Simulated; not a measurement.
# WO+ (doublet): PBE, r2SCAN, PBE0, B3LYP, wB97M-V, B2PLYP, RPA-PBE over vertical gaps between states, def2-SVP

How well do these functionals follow the top wave-function level for WO+ (doublet) over vertical gaps between states?

Method: def2-SVP, all electrons in the functionals, frozen cores in the correlation of double hybrids and RPA; program: unnamed code, Gaussian basis.

The runs, in order: PBE, r2SCAN, PBE0, B3LYP, wB97M-V, B2PLYP, RPA-PBE, at charge 1, doublet; charge 1, quartet.

6 further runs of the same task are left out: 1 that didn't finish, 5 set aside as unsound or not needed. Runs told in other sessions of the task aren't counted.

## Step 1: The system

The geometry is a PBE0/def2-TZVP stationary point (not a proven minimum). No spin-orbit coupling is included. Elements past krypton take def2 core potentials.

2 atoms, charge 1, spin multiplicity 2.

Atoms are counted from 1 here; the program's logs count them from 0.

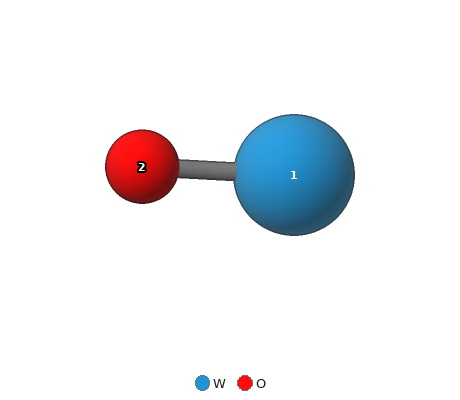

The structure; tungsten blue, oxygen red; atoms are numbered from 1 in the order of the file.

No dispersion term is added; wB97M-V holds VV10 nonlocal correlation. B3LYP takes the VWN-RPA correlation.

The geometry shown and the zero of energy belong to the point charge 1, doublet. The yardstick, UCCSD(T), and other wave-function levels (R restricted, U unrestricted, valence and pair active spaces) come from earlier runs.

## Step 2: PBE, charge 1, doublet

The input, in.yaml:

```yaml
crystal:
  periodic: [false, false, false]
  atoms:
    - {symbol: W, position_ang: [0.000000, 0.000000, 0.000000]}
    - {symbol: O, position_ang: [0.000000, 0.000000, 1.631200]}
basis:
  gaussian: {orbitals: def2-SVP}
total_charge: 1
magnetization: {spin_polarized: true, initial_magnetization: 1}
hamiltonian: {xc: {name: PBE}}
output: {orbitals: {seedname: orbitals}}
```

Command:

```bash
$ dft run in.yaml --threads 1 --pin off --events-out ev --progress --plain --max-ram 2393MiB
```

The log of the run:

```text
Functional definition: PBE
  name "PBE"
  cite "Perdew, Burke & Ernzerhof, Phys. Rev. Lett. 77, 3865 (1996) doi:10.1103/PhysRevLett.77.3865"
  parent pbe
  parameter kappa = 0.804
  parameter beta = 0.06672455060314922
  exchange = pbe_x(kappa = kappa, mu = beta*pi^2/3)
  correlation = pbe_c(beta = beta)
450 factors; their error is unknown
mean field evaluation 1: about -3831.7500 eV, gradient 8.2e1 eV
mean field evaluation 2: about -3522.3519 eV, gradient 2.0e2 eV
mean field evaluation 4: about -3853.8357 eV, gradient 3.2e1 eV
mean field evaluation 8: about -3859.7026 eV, gradient 2.5e0 eV
mean field evaluation 16: about -3859.8199 eV, gradient 2.8e-2 eV
mean field evaluation 32: about -3859.5139 eV, gradient 9.8e-2 eV
mean field evaluation 64: about -3858.8400 eV, gradient 3.1e-4 eV
mean field evaluation 96: about -3859.8166 eV, gradient 5.9e-1 eV
mean field -3859.81988450 eV, -141.8457644756 hartree, gradient 6.3e-5 eV, S^2 1.745499; 12 other end points of the search recorded, 0 dependent functions left out
reference -3859.81992655 eV, -141.8457660207 hartree; 11, 10 occupied and 35, 36 virtual orbitals, 450 factors
Total energy: -3859.81992655 eV, -141.8457660207 hartree
```

It took 11 s on 1 thread of Arm Neoverse V1, shared host.

From the report: ⟨S²⟩ of the determinant 1.745 (pure doublet: 0.75). The determinant of PBE (⟨S²⟩ 1.75) is far from a pure spin state, so its energy mixes those of several spin states; that is harmless only where they are near-degenerate.

## Step 3: PBE, charge 1, quartet

Changes to in.yaml since step 2:

```diff
@@ -8,3 +8,3 @@
 total_charge: 1
-magnetization: {spin_polarized: true, initial_magnetization: 1}
+magnetization: {spin_polarized: true, initial_magnetization: 3}
 hamiltonian: {xc: {name: PBE}}
```

Launched as before.

The log of the run:

```text
Functional definition: PBE
  name "PBE"
  cite "Perdew, Burke & Ernzerhof, Phys. Rev. Lett. 77, 3865 (1996) doi:10.1103/PhysRevLett.77.3865"
  parent pbe
  parameter kappa = 0.804
  parameter beta = 0.06672455060314922
  exchange = pbe_x(kappa = kappa, mu = beta*pi^2/3)
  correlation = pbe_c(beta = beta)
450 factors; their error is unknown
mean field evaluation 1: about -3829.3870 eV, gradient 8.5e1 eV
mean field evaluation 2: about -3547.3617 eV, gradient 1.9e2 eV
mean field evaluation 4: about -3858.8837 eV, gradient 1.9e1 eV
mean field evaluation 8: about -3860.5367 eV, gradient 1.4e-1 eV
mean field evaluation 16: about -3860.5097 eV, gradient 1.3e-4 eV
mean field evaluation 32: about -3858.3456 eV, gradient 1.6e0 eV
mean field -3860.50968560 eV, -141.8711141983 hartree, gradient 2.8e-5 eV, S^2 3.778208; 2 other end points of the search recorded, 0 dependent functions left out
reference -3860.50973015 eV, -141.8711158356 hartree; 12, 9 occupied and 34, 37 virtual orbitals, 450 factors
Total energy: -3860.50973015 eV, -141.8711158356 hartree
```

It took 3.1 s on 1 thread of Arm Neoverse V1, shared host.

From the report: ⟨S²⟩ of the determinant 3.778 (pure quartet: 3.75).

From charge 1, doublet: -66.6 kJ/mol.

## Step 4: r2SCAN, charge 1, doublet

The input, in.yaml:

```yaml
crystal:
  periodic: [false, false, false]
  atoms:
    - {symbol: W, position_ang: [0.000000, 0.000000, 0.000000]}
    - {symbol: O, position_ang: [0.000000, 0.000000, 1.631200]}
basis:
  gaussian: {orbitals: def2-SVP}
total_charge: 1
magnetization: {spin_polarized: true, initial_magnetization: 1}
hamiltonian: {xc: {name: r2SCAN}}
output: {forces: true}
```

The command is unchanged.

The log of the run:

```text
Functional definition: r2SCAN
  name "r2SCAN"
  cite "Furness, Kaplan, Ning, Perdew & Sun, J. Phys. Chem. Lett. 11, 8208 (2020) doi:10.1021/acs.jpclett.0c02405"
  cite "Furness, Kaplan, Ning, Perdew & Sun, J. Phys. Chem. Lett. 11, 9248 (2020) doi:10.1021/acs.jpclett.0c03077"
  parent r2scan
  parameter k0 = 0.174
  parameter k1 = 0.065
  parameter a1 = 4.9479
  exchange = r2scan_x(k0 = k0, k1 = k1, a1 = a1)
  correlation = r2scan_c
450 factors; their error is unknown
mean field evaluation 1: about -3835.3523 eV, gradient 7.8e1 eV
mean field evaluation 2: about -3563.6459 eV, gradient 2.0e2 eV
mean field evaluation 4: about -3854.6192 eV, gradient 3.2e1 eV
mean field evaluation 8: about -3860.3884 eV, gradient 4.3e-1 eV
mean field evaluation 16: about -3860.7272 eV, gradient 3.8e-3 eV
mean field -3860.70276116 eV, -141.8782095943 hartree, gradient 1.4e-5 eV, S^2 1.755693; 3 other end points of the search recorded, 0 dependent functions left out
the calculation of the forces begins
reference -3860.70278440 eV, -141.8782104484 hartree; 11, 10 occupied and 35, 36 virtual orbitals, 450 factors
Total energy: -3860.70278440 eV, -141.8782104484 hartree
Atom 0 at     0.000000     0.000000     0.000000 Å, force     0.000000    -0.000000    -0.980239 eV/Å
Atom 1 at     0.000000     0.000000     1.631200 Å, force    -0.000000     0.000000     0.980239 eV/Å
Dipole moment:     0.000000     0.000000    -0.727526 e Å
```

Wall time 5.5 s (1 thread of Arm Neoverse V1, shared host).

From the report: ⟨S²⟩ of the determinant 1.756 (pure doublet: 0.75). The determinant of r2SCAN (⟨S²⟩ 1.76) is far from a pure spin state, so its energy mixes those of several spin states; that is harmless only where they are near-degenerate.

## Step 5: r2SCAN, charge 1, quartet

Changes to in.yaml since step 4:

```diff
@@ -8,4 +8,3 @@
 total_charge: 1
-magnetization: {spin_polarized: true, initial_magnetization: 1}
+magnetization: {spin_polarized: true, initial_magnetization: 3}
 hamiltonian: {xc: {name: r2SCAN}}
-output: {forces: true}
```

Same command.

The log of the run:

```text
Functional definition: r2SCAN
  name "r2SCAN"
  cite "Furness, Kaplan, Ning, Perdew & Sun, J. Phys. Chem. Lett. 11, 8208 (2020) doi:10.1021/acs.jpclett.0c02405"
  cite "Furness, Kaplan, Ning, Perdew & Sun, J. Phys. Chem. Lett. 11, 9248 (2020) doi:10.1021/acs.jpclett.0c03077"
  parent r2scan
  parameter k0 = 0.174
  parameter k1 = 0.065
  parameter a1 = 4.9479
  exchange = r2scan_x(k0 = k0, k1 = k1, a1 = a1)
  correlation = r2scan_c
450 factors; their error is unknown
mean field evaluation 1: about -3833.5516 eV, gradient 8.0e1 eV
mean field evaluation 2: about -3584.1690 eV, gradient 1.9e2 eV
mean field evaluation 4: about -3860.4009 eV, gradient 1.5e1 eV
mean field evaluation 8: about -3861.4335 eV, gradient 6.2e-2 eV
mean field evaluation 16: about -3861.4090 eV, gradient 2.5e-4 eV
mean field evaluation 32: about -3861.1085 eV, gradient 6.8e0 eV
mean field -3861.40903820 eV, -141.9041647968 hartree, gradient 2.6e-5 eV, S^2 3.798998; 2 other end points of the search recorded, 0 dependent functions left out
reference -3861.40906208 eV, -141.9041656745 hartree; 12, 9 occupied and 34, 37 virtual orbitals, 450 factors
Total energy: -3861.40906208 eV, -141.9041656745 hartree
```

It took 7.5 s on 1 thread of Arm Neoverse V1, shared host.

From the report: ⟨S²⟩ of the determinant 3.799 (pure quartet: 3.75).

From charge 1, doublet: -68.1 kJ/mol.

## Step 6: PBE0, charge 1, doublet

Changes to in.yaml since step 5:

```diff
@@ -8,3 +8,4 @@
 total_charge: 1
-magnetization: {spin_polarized: true, initial_magnetization: 3}
-hamiltonian: {xc: {name: r2SCAN}}
+magnetization: {spin_polarized: true, initial_magnetization: 1}
+hamiltonian: {xc: {name: PBE0}}
+output: {forces: true, orbitals: {seedname: orbitals}}
```

The command is unchanged.

The log of the run:

```text
Functional definition: PBE0
  name "PBE0"
  cite "Adamo & Barone, J. Chem. Phys. 110, 6158 (1999) doi:10.1063/1.478522"
  cite "Perdew, Burke & Ernzerhof, Phys. Rev. Lett. 77, 3865 (1996) doi:10.1103/PhysRevLett.77.3865"
  parent pbe
  parameter a = 0.25
  parameter kappa = 0.804
  parameter beta = 0.06672455060314922
  exchange = (1 - a)*pbe_x(kappa = kappa, mu = beta*pi^2/3) + a*exact_x
  correlation = pbe_c(beta = beta)
443 factors; integrals over basis functions are off by at most 9.5e-4 eV
mean field evaluation 1: about -3835.2646 eV, gradient 7.4e1 eV
mean field evaluation 2: about -3598.4000 eV, gradient 1.9e2 eV
mean field evaluation 4: about -3857.3022 eV, gradient 1.0e1 eV
mean field evaluation 8: about -3857.9889 eV, gradient 3.0e-1 eV
mean field evaluation 16: about -3858.0441 eV, gradient 3.1e-3 eV
mean field evaluation 32: about -3857.7601 eV, gradient 2.0e0 eV
mean field -3858.04407045 eV, -141.7805045130 hartree, gradient 1.3e-5 eV, S^2 1.757620; 4 other end points of the search recorded, 0 dependent functions left out
the calculation of the forces begins
reference -3858.04410252 eV, -141.7805056913 hartree; 11, 10 occupied and 35, 36 virtual orbitals, 443 factors
Total energy: -3858.04410252 eV, -141.7805056913 hartree
Atom 0 at     0.000000     0.000000     0.000000 Å, force     0.000000    -0.000000    -0.162283 eV/Å
Atom 1 at     0.000000     0.000000     1.631200 Å, force    -0.000000     0.000000     0.162283 eV/Å
Dipole moment:     0.000000     0.000000    -0.763885 e Å
```

Wall time 3.3 s (1 thread of Arm Neoverse V1, shared host).

From the report: ⟨S²⟩ of the determinant 1.758 (pure doublet: 0.75). The determinant of PBE0 (⟨S²⟩ 1.76) is far from a pure spin state, so its energy mixes those of several spin states; that is harmless only where they are near-degenerate.

## Step 7: PBE0, charge 1, quartet

Changes to in.yaml since step 6:

```diff
@@ -8,4 +8,4 @@
 total_charge: 1
-magnetization: {spin_polarized: true, initial_magnetization: 1}
+magnetization: {spin_polarized: true, initial_magnetization: 3}
 hamiltonian: {xc: {name: PBE0}}
-output: {forces: true, orbitals: {seedname: orbitals}}
+output: {orbitals: {seedname: orbitals}}
```

Launched as before.

The log of the run:

```text
Functional definition: PBE0
  name "PBE0"
  cite "Adamo & Barone, J. Chem. Phys. 110, 6158 (1999) doi:10.1063/1.478522"
  cite "Perdew, Burke & Ernzerhof, Phys. Rev. Lett. 77, 3865 (1996) doi:10.1103/PhysRevLett.77.3865"
  parent pbe
  parameter a = 0.25
  parameter kappa = 0.804
  parameter beta = 0.06672455060314922
  exchange = (1 - a)*pbe_x(kappa = kappa, mu = beta*pi^2/3) + a*exact_x
  correlation = pbe_c(beta = beta)
443 factors; integrals over basis functions are off by at most 9.5e-4 eV
mean field evaluation 1: about -3836.2222 eV, gradient 7.5e1 eV
mean field evaluation 2: about -3617.3800 eV, gradient 1.8e2 eV
mean field evaluation 4: about -3858.5715 eV, gradient 5.9e0 eV
mean field evaluation 8: about -3858.8154 eV, gradient 3.3e-1 eV
mean field evaluation 16: about -3858.8184 eV, gradient 2.2e-5 eV
mean field -3858.81839032 eV, -141.8089602433 hartree, gradient 2.4e-5 eV, S^2 3.793488; 0 other end points of the search recorded, 0 dependent functions left out
reference -3858.81842407 eV, -141.8089614834 hartree; 12, 9 occupied and 34, 37 virtual orbitals, 443 factors
Total energy: -3858.81842407 eV, -141.8089614834 hartree
```

Wall time 1.8 s (1 thread of Arm Neoverse V1, shared host).

From the report: ⟨S²⟩ of the determinant 3.793 (pure quartet: 3.75).

From charge 1, doublet: -74.7 kJ/mol.

## Step 8: B3LYP, charge 1, doublet

The input, in.yaml:

```yaml
crystal:
  periodic: [false, false, false]
  atoms:
    - {symbol: W, position_ang: [0.000000, 0.000000, 0.000000]}
    - {symbol: O, position_ang: [0.000000, 0.000000, 1.631200]}
basis:
  gaussian: {orbitals: def2-SVP}
total_charge: 1
magnetization: {spin_polarized: true, initial_magnetization: 1}
hamiltonian: {xc: {name: B3LYP}}
```

Same command.

The log of the run:

```text
Functional definition: B3LYP
  name "B3LYP"
  cite "Stephens, Devlin, Chabalowski & Frisch, J. Phys. Chem. 98, 11623 (1994) doi:10.1021/j100096a001"
  cite "Becke, Phys. Rev. A 38, 3098 (1988) doi:10.1103/PhysRevA.38.3098"
  cite "Lee, Yang & Parr, Phys. Rev. B 37, 785 (1988) doi:10.1103/PhysRevB.37.785"
  cite "Vosko, Wilk & Nusair, Can. J. Phys. 58, 1200 (1980) doi:10.1139/p80-159"
  parameter a0 = 0.2
  parameter ax = 0.72
  parameter ac = 0.81
  exchange = (1 - a0 - ax)*slater_x + ax*b88_x + a0*exact_x
  correlation = (1 - ac)*vwn_rpa_c + ac*lyp_c
443 factors; integrals over basis functions are off by at most 9.5e-4 eV
mean field evaluation 1: about -3836.3674 eV, gradient 7.8e1 eV
mean field evaluation 2: about -3576.9696 eV, gradient 2.0e2 eV
mean field evaluation 4: about -3860.1158 eV, gradient 1.3e1 eV
mean field evaluation 8: about -3860.9726 eV, gradient 3.4e-1 eV
mean field evaluation 16: about -3861.1594 eV, gradient 2.5e-1 eV
mean field -3861.15987904 eV, -141.8950083666 hartree, gradient 1.3e-5 eV, S^2 1.748724; 3 other end points of the search recorded, 0 dependent functions left out
reference -3861.16007249 eV, -141.8950154758 hartree; 11, 10 occupied and 35, 36 virtual orbitals, 443 factors
Total energy: -3861.16007249 eV, -141.8950154758 hartree
```

Run time: 2.7 s. Hardware: 1 thread of Arm Neoverse V1, shared host.

From the report: ⟨S²⟩ of the determinant 1.749 (pure doublet: 0.75). The determinant of B3LYP (⟨S²⟩ 1.75) is far from a pure spin state, so its energy mixes those of several spin states; that is harmless only where they are near-degenerate.

## Step 9: B3LYP, charge 1, quartet

Changes to in.yaml since step 8:

```diff
@@ -8,3 +8,3 @@
 total_charge: 1
-magnetization: {spin_polarized: true, initial_magnetization: 1}
+magnetization: {spin_polarized: true, initial_magnetization: 3}
 hamiltonian: {xc: {name: B3LYP}}
```

Launched as before.

The log of the run:

```text
Functional definition: B3LYP
  name "B3LYP"
  cite "Stephens, Devlin, Chabalowski & Frisch, J. Phys. Chem. 98, 11623 (1994) doi:10.1021/j100096a001"
  cite "Becke, Phys. Rev. A 38, 3098 (1988) doi:10.1103/PhysRevA.38.3098"
  cite "Lee, Yang & Parr, Phys. Rev. B 37, 785 (1988) doi:10.1103/PhysRevB.37.785"
  cite "Vosko, Wilk & Nusair, Can. J. Phys. 58, 1200 (1980) doi:10.1139/p80-159"
  parameter a0 = 0.2
  parameter ax = 0.72
  parameter ac = 0.81
  exchange = (1 - a0 - ax)*slater_x + ax*b88_x + a0*exact_x
  correlation = (1 - ac)*vwn_rpa_c + ac*lyp_c
443 factors; integrals over basis functions are off by at most 9.5e-4 eV
mean field evaluation 1: about -3837.0810 eV, gradient 7.9e1 eV
mean field evaluation 2: about -3598.7293 eV, gradient 1.9e2 eV
mean field evaluation 4: about -3861.4518 eV, gradient 7.1e0 eV
mean field evaluation 8: about -3861.7591 eV, gradient 3.5e-1 eV
mean field evaluation 16: about -3861.7610 eV, gradient 3.0e-5 eV
mean field -3861.76097539 eV, -141.9170982499 hartree, gradient 3.0e-5 eV, S^2 3.775716; 0 other end points of the search recorded, 0 dependent functions left out
reference -3861.76117107 eV, -141.9171054411 hartree; 12, 9 occupied and 34, 37 virtual orbitals, 443 factors
Total energy: -3861.76117107 eV, -141.9171054411 hartree
```

Run time: 1.9 s. Hardware: 1 thread of Arm Neoverse V1, shared host.

From the report: ⟨S²⟩ of the determinant 3.776 (pure quartet: 3.75).

From charge 1, doublet: -58.0 kJ/mol.

## Step 10: wB97M-V, charge 1, doublet

Changes to in.yaml since step 9:

```diff
@@ -8,3 +8,4 @@
 total_charge: 1
-magnetization: {spin_polarized: true, initial_magnetization: 3}
-hamiltonian: {xc: {name: B3LYP}}
+magnetization: {spin_polarized: true, initial_magnetization: 1}
+hamiltonian: {xc: {name: wB97M-V}}
+output: {forces: true, orbitals: {seedname: orbitals}}
```

Launched as before.

The log of the run:

```text
Functional definition: wB97M-V
  name "wB97M-V"
  cite "Mardirossian & Head-Gordon, J. Chem. Phys. 144, 214110 (2016) doi:10.1063/1.4952647"
  cite "Becke, J. Chem. Phys. 107, 8554 (1997) doi:10.1063/1.475007"
  cite "Vydrov & Van Voorhis, J. Chem. Phys. 133, 244103 (2010) doi:10.1063/1.3521275"
  # Of w^i u^j: cxij and so on, Table III.
  parameter omega = 0.3/bohr
  parameter cx = 0.15
  parameter cx01 = 1.007
  parameter cx10 = 0.259
  parameter css00 = 0.443
  parameter css04 = -1.437
  parameter css10 = -4.535
  parameter css20 = -3.390
  parameter css43 = 4.278
  parameter cos00 = 1.000
  parameter cos10 = 1.358
  parameter cos20 = 2.924
  parameter cos21 = -8.812
  parameter cos60 = -1.390
  parameter cos61 = 9.142
  parameter b = 6.0
  parameter c = 0.01
  gx(w, u) = 1 - cx + cx01*u + cx10*w
  gss(w, u) = css00 + css04*u^4 + css10*w + css20*w^2 + css43*w^4*u^3
  gos(w, u) = cos00 + cos10*w + (cos20 + cos21*u)*w^2 + (cos60 + cos61*u)*w^6
  exchange = spin_sum(e_x_unif_sr(omega)*gx(b97_w, b97_u_x)) + cx*exact_x_sr(omega) + exact_x_lr(omega)
  correlation = spin_sum(e_c_pw_mod_same_spin*gss(b97_w, b97_u_same))
      + integral(e_c_pw_mod_opposite_spin*gos(b97_w_opposite, b97_u_opposite)) + vv10(b, c)
443 factors; integrals over basis functions are off by at most 9.5e-4 eV
97 factors; integrals over basis functions are off by at most 8.9e-4 eV
mean field evaluation 1: about -3834.7545 eV, gradient 7.3e1 eV
mean field evaluation 2: about -3629.0491 eV, gradient 1.9e2 eV
mean field evaluation 4: about -3856.4708 eV, gradient 3.2e0 eV
mean field evaluation 8: about -3856.5431 eV, gradient 4.0e-1 eV
mean field evaluation 16: about -3856.5463 eV, gradient 1.0e-3 eV
mean field evaluation 32: about -3857.3384 eV, gradient 6.9e-3 eV
mean field evaluation 64: about -3857.1803 eV, gradient 1.9e0 eV
mean field -3857.33836228 eV, -141.7545702158 hartree, gradient 9.4e-6 eV, S^2 1.752185; 10 other end points of the search recorded, 0 dependent functions left out
the calculation of the forces begins
reference -3857.33841168 eV, -141.7545720314 hartree; 11, 10 occupied and 35, 36 virtual orbitals, 443 factors
Total energy: -3857.33841168 eV, -141.7545720314 hartree
Atom 0 at     0.000000     0.000000     0.000000 Å, force    -0.000000     0.000000    -0.022357 eV/Å
Atom 1 at     0.000000     0.000000     1.631200 Å, force    -0.000000     0.000000     0.022357 eV/Å
Dipole moment:     0.000000     0.000000    -0.794940 e Å
```

Wall time 30 s (1 thread of Arm Neoverse V1, shared host).

From the report: ⟨S²⟩ of the determinant 1.752 (pure doublet: 0.75). The determinant of wB97M-V (⟨S²⟩ 1.75) is far from a pure spin state, so its energy mixes those of several spin states; that is harmless only where they are near-degenerate.

## Step 11: wB97M-V, charge 1, quartet

Changes to in.yaml since step 10:

```diff
@@ -8,4 +8,4 @@
 total_charge: 1
-magnetization: {spin_polarized: true, initial_magnetization: 1}
+magnetization: {spin_polarized: true, initial_magnetization: 3}
 hamiltonian: {xc: {name: wB97M-V}}
-output: {forces: true, orbitals: {seedname: orbitals}}
+output: {orbitals: {seedname: orbitals}}
```

Launched as before.

The log of the run:

```text
Functional definition: wB97M-V
  name "wB97M-V"
  cite "Mardirossian & Head-Gordon, J. Chem. Phys. 144, 214110 (2016) doi:10.1063/1.4952647"
  cite "Becke, J. Chem. Phys. 107, 8554 (1997) doi:10.1063/1.475007"
  cite "Vydrov & Van Voorhis, J. Chem. Phys. 133, 244103 (2010) doi:10.1063/1.3521275"
  # Of w^i u^j: cxij and so on, Table III.
  parameter omega = 0.3/bohr
  parameter cx = 0.15
  parameter cx01 = 1.007
  parameter cx10 = 0.259
  parameter css00 = 0.443
  parameter css04 = -1.437
  parameter css10 = -4.535
  parameter css20 = -3.390
  parameter css43 = 4.278
  parameter cos00 = 1.000
  parameter cos10 = 1.358
  parameter cos20 = 2.924
  parameter cos21 = -8.812
  parameter cos60 = -1.390
  parameter cos61 = 9.142
  parameter b = 6.0
  parameter c = 0.01
  gx(w, u) = 1 - cx + cx01*u + cx10*w
  gss(w, u) = css00 + css04*u^4 + css10*w + css20*w^2 + css43*w^4*u^3
  gos(w, u) = cos00 + cos10*w + (cos20 + cos21*u)*w^2 + (cos60 + cos61*u)*w^6
  exchange = spin_sum(e_x_unif_sr(omega)*gx(b97_w, b97_u_x)) + cx*exact_x_sr(omega) + exact_x_lr(omega)
  correlation = spin_sum(e_c_pw_mod_same_spin*gss(b97_w, b97_u_same))
      + integral(e_c_pw_mod_opposite_spin*gos(b97_w_opposite, b97_u_opposite)) + vv10(b, c)
443 factors; integrals over basis functions are off by at most 9.5e-4 eV
97 factors; integrals over basis functions are off by at most 8.9e-4 eV
mean field evaluation 1: about -3838.3731 eV, gradient 7.0e1 eV
mean field evaluation 2: about -3712.2731 eV, gradient 1.7e2 eV
mean field evaluation 4: about -3857.9572 eV, gradient 2.4e0 eV
mean field evaluation 8: about -3858.0278 eV, gradient 5.1e-1 eV
mean field evaluation 16: about -3858.0364 eV, gradient 8.7e-4 eV
mean field -3858.03641328 eV, -141.7802231171 hartree, gradient 5.1e-5 eV, S^2 3.782651; 0 other end points of the search recorded, 0 dependent functions left out
reference -3858.03646269 eV, -141.7802249329 hartree; 12, 9 occupied and 34, 37 virtual orbitals, 443 factors
Total energy: -3858.03646269 eV, -141.7802249329 hartree
```

Run time: 9.5 s. Hardware: 1 thread of Arm Neoverse V1, shared host.

From the report: ⟨S²⟩ of the determinant 3.783 (pure quartet: 3.75).

From charge 1, doublet: -67.4 kJ/mol.

(Part 1 of 2 ends here.)
